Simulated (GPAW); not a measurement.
# A GW chain in GPAW: MoSe2 (P6_3/mmc), part 2 of 2

Aim: the G0W0 gap of MoSe2 (P6_3/mmc) on PBE, step by step.

GPAW 26.7.0; PBE and many-body steps on it, plane waves. Known limits of the many-body steps: not at the basis limit; no spin-orbit coupling; coarse k mesh.

So far. Step 3 (Bands along the symmetry lines): The gap is 0.869 eV, as in the run before at this level. Step 4 (Empty states on the mesh, 6×6×2 mesh, 170 bands): On this mesh the gap is 0.869 eV.

The database entry behind the starting cell has ideal inner coordinates that were not refined, so it need not match the best structure at ambient conditions.

## 5. Screening and self-energy, 6×6×2 mesh, 160 bands, screening to 70 eV

Now the one-shot GW correction: screening in the RPA, then the self-energy of the levels asked for.

This step: G0W0 on PBE, plane waves, PAW.

File run.py:

```python
import json
import numpy as np
from gpaw.mpi import world
from gpaw.response.g0w0 import G0W0

gw = G0W0('full.gpw',
    filename='gw',
    kpts=[0, 8],
    bands=(24, 28),
    ecut=70,
    nbands=160,
    integrate_gamma='WS',
    ppa=True)
gw.calculate()
res = {mode: {k: v for k, v in r.items() if k != 'sigma_eskwn'}
       for mode, r in gw.all_results.items()}

if world.rank == 0:
    with open('result.json', 'w') as f:
        json.dump(res, f, default=lambda x: x.tolist())
```

Command:

```console
> mpirun -n 8 gpaw python run.py
```

Numbers of over 12 decimals in the logs are rounded to 6 here.

The log of the run:

```text
Using integrator: PointIntegrator
FrequencyGridDescriptor(from 0.000+0.000j to 0.000+27.211j eV, 2 points)
Nonperiodic BCs:  [False False False]
Using integrator: PointIntegrator
FrequencyGridDescriptor(from 0.000+0.000j to 0.000+27.211j eV, 2 points)
Nonperiodic BCs:  [False False False]
  ___  _ _ _
 |   || | | |
 | | || | | |
 |__ ||_____|
 |___|

BZ k-points: Symmetries present (total): 12

  [... matrices ...]
72 k-points: 6 x 6 x 2 Monkhorst-Pack grid + [1/12,1/12,1/4]
14 k-points in the irreducible part of the Brillouin zone
       k-points in crystal coordinates                weights
   0:     0.00000000    0.00000000    0.00000000          1/72
   1:     0.00000000    0.00000000    0.50000000          1/72
   2:     0.16666667    0.00000000    0.00000000          6/72
   3:     0.16666667    0.00000000    0.50000000          6/72
   4:     0.33333333   -0.16666667    0.00000000          6/72
   5:     0.33333333   -0.16666667    0.50000000          6/72
   6:     0.33333333    0.00000000    0.00000000          6/72
   7:     0.33333333    0.00000000    0.50000000          6/72
   8:     0.33333333    0.33333333    0.00000000          2/72
   9:     0.33333333    0.33333333    0.50000000          2/72
          ...
  13:     0.50000000    0.50000000    0.50000000          3/72

Distributing spins, k-points and bands (1 x 2 x 4) over 8 processes
Number of blocks: 1

Quasi particle states:
k-points (IBZ indices): [0, 8]
Band range: (24, 28)
  [... matrices ...]
Computational parameters:
Plane wave cut-off: 70 eV
Number of bands: 160
Coulomb cutoff: None
Broadening: 0.1 eV

fxc modes: GW
Kernel: RPA
Using Godby-Needs plasmon-pole approximation:
  Fitting energy: i*E0, E0 = 1.000 Hartree
Summing all q:

Calculating screened Coulomb potential
No Coulomb truncation
FrequencyGridDescriptor(from 0.000+0.000j to 0.000+27.211j eV, 2 points)
Removing empty qpoint cache files...

Calculating chi0 body with:
    Ground state adapter containing:
    Number of spins: 1
    Number of kpoints: 72
    Number of irreducible kpoints: 14
    Number of completely occupied states: 26
    Number of partially occupied states: 26
    Occupied states memory: 8.2265625 M / cpu

    Linear response parametrization:
    q_c: [1.3877787807814457e-17, 1.3877787807814457e-17, 0.0]
    Number of frequency points: 2
    Planewave cutoff: 70.0
    Number of bands: 160
    Number of planewaves: 149
    Broadening (eta): 1e-06
    comm.size: 8
    kncomm.size: 8
    blockcomm.size: 1

    Memory estimate of potentially large arrays:
        chi0_wGG: 0.677521 M / cpu
Integrating chi0 body.

Symmetries of q_c:
    Direct symmetries (Uq -> q): 12
    Indirect symmetries (TUq -> q): 0
In total 12 allowed symmetries.

  [... matrices ...]
14 groups of equivalent kpoints. 80.555556% reduction.

Integral kind: response function
Integrating chi0 head and wings.

Symmetries of q_c:
    Direct symmetries (Uq -> q): 12
    Indirect symmetries (TUq -> q): 0
In total 12 allowed symmetries.

  [... matrices ...]
14 groups of equivalent kpoints. 80.555556% reduction.

Integral kind: response function wings

Calculating chi0 body with:
    Ground state adapter containing:
    Number of spins: 1
    Number of kpoints: 72
    Number of irreducible kpoints: 14
    Number of completely occupied states: 26
    Number of partially occupied states: 26
[... the further q-points ...]

Results:
f:      Occupation numbers
eps:     KS-eigenvalues [eV]
vxc:     KS vxc [eV]
exx:     Exact exchange [eV]
sigma:   Self-energies [eV]
dsigma:  Self-energy derivatives
Z:       Renormalization factors
qp:      QP-energies [eV]

k-point 0 (0): (0.000, 0.000, 0.000)                GW
band       f     eps     vxc     exx   sigma  dsigma       Z      qp
                                                                   GW
  24   1.000   7.571 -15.830 -17.886   1.970  -0.255   0.797   7.502
  25   1.000   8.447 -19.227 -19.640   1.123  -0.278   0.782   9.002
  26   0.000  10.848 -18.266 -13.856  -3.286  -0.265   0.791  11.737
  27   0.000  10.848 -18.266 -13.856  -3.286  -0.265   0.791  11.737

k-point 1 (8): (0.333, 0.333, 0.000)                GW
band       f     eps     vxc     exx   sigma  dsigma       Z      qp
                                                                   GW
  24   1.000   7.784 -18.453 -18.806   1.041  -0.282   0.780   8.321
  25   1.000   7.955 -19.052 -19.290   1.004  -0.283   0.780   8.552
  26   0.000   9.315 -20.344 -16.083  -2.837  -0.286   0.777  10.423
  27   0.000   9.315 -20.344 -16.083  -2.837  -0.286   0.777  10.423
```

Run time: 2.2 min. Hardware: 8 MPI ranks of Arm Neoverse V2, shared host; peak memory 3.1 GiB.

This step gave:

- G0W0 gap on the points computed: 1.421 eV
- least direct G0W0 gap on the computed points: 1.871 eV
- Z at the valence top: 0.7825
- Z at the conduction bottom: 0.7773
- starting gap on the mesh: 0.8685 eV
- k of the valence top: 0, 0, 0
- k of the conduction bottom: 0.3333, 0.3333, 0

The gap on the mesh goes from 0.87 eV to 1.42 eV, a correction of +0.55 eV.

Limits: finite bands, cutoff and mesh; no spin-orbit coupling; coarse k mesh. v1 is the top filled band, c1 the lowest empty one. Levels before and after the correction, in eV, zero at the valence-band top of each column:

```csv
,conduction bottom,valence top
Kohn-Sham,0.87,0.00
G0W0,1.42,0.00
```

```csv
,level,energy (eV)
Kohn-Sham,Γ v2,-0.876
Kohn-Sham,Γ v1,0.000
Kohn-Sham,Γ c1-c2,2.401
Kohn-Sham,(0.333 0.333 0) v2,-0.662
Kohn-Sham,(0.333 0.333 0) v1,-0.492
Kohn-Sham,(0.333 0.333 0) c1-c2,0.869
G0W0,Γ v2,-1.500
G0W0,Γ v1,0.000
G0W0,Γ c1-c2,2.735
G0W0,(0.333 0.333 0) v2,-0.681
G0W0,(0.333 0.333 0) v1,-0.450
G0W0,(0.333 0.333 0) c1-c2,1.421
```

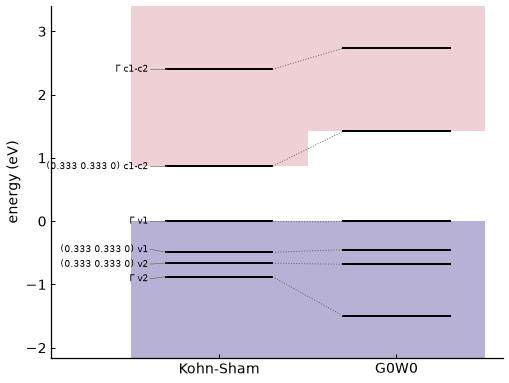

Levels before and after the correction. Shaded: valence and conduction bands.

## 6. Where the time went

Times are wall times on 8 MPI ranks of Arm Neoverse V2, shared host, good to a factor of about two.

```csv
step,time,share,memory (GiB)
ground state,11 s,5 %,1.5
bands along the symmetry lines,20 s,10 %,1.7
empty states on the mesh,46 s,22 %,1.8
screening and self-energy,2.2 min,63 %,3.1
```

## 7. Results

```
PBE gap              : 0.87 eV, indirect
G0W0 gap on the mesh : 1.42 eV
GW settings          : 6×6×2 mesh, 160 bands, screening to 70 eV, Godby-Needs plasmon pole
known limits         : not at the basis limit; no spin-orbit coupling; coarse k mesh
```

G0W0 moves the gap on the mesh from 0.87 eV to 1.42 eV (+0.55 eV), with Z of 0.78 and 0.78 at the edges. Only 2 of the mesh's irreducible points were corrected, so a valley elsewhere could overtake. The dearest step here is «screening and self-energy». Bands and cutoff are finite, so the gap is not at the basis limit. The miss can reach some tenths of an eV and take either sign; the mesh is an error of its own. These stock PAW sets were not made for GW; the filled d or f shell of Se lies in the frozen core, which bears on start and correction. In the G0W0 run levels were corrected at 2 k points alone, so a gap called «on the mesh» is the least over those, and an edge elsewhere would be missed. The 6×6×2 mesh is coarse for this cell, which bears on the long-range parts of exchange and screening. The many-body steps are scalar-relativistic: spin-orbit coupling is not in them.

[Paths, hosts, dates, memory and timing lines, banners, echoed tables and standing remarks are left out of the program output.]

[Logs are printed without paths, hosts, clocks, repeated set-up lines and the standing remarks that a program may print on its own settings, such as how far it seeks lower states.]

[Runs of the session that timed out or met a known fault of the program may be left out.]

[Hosts, paths, dates, database ids (printed as entryN), source tags and the programs' standing remarks are cut or masked in the printed files.]
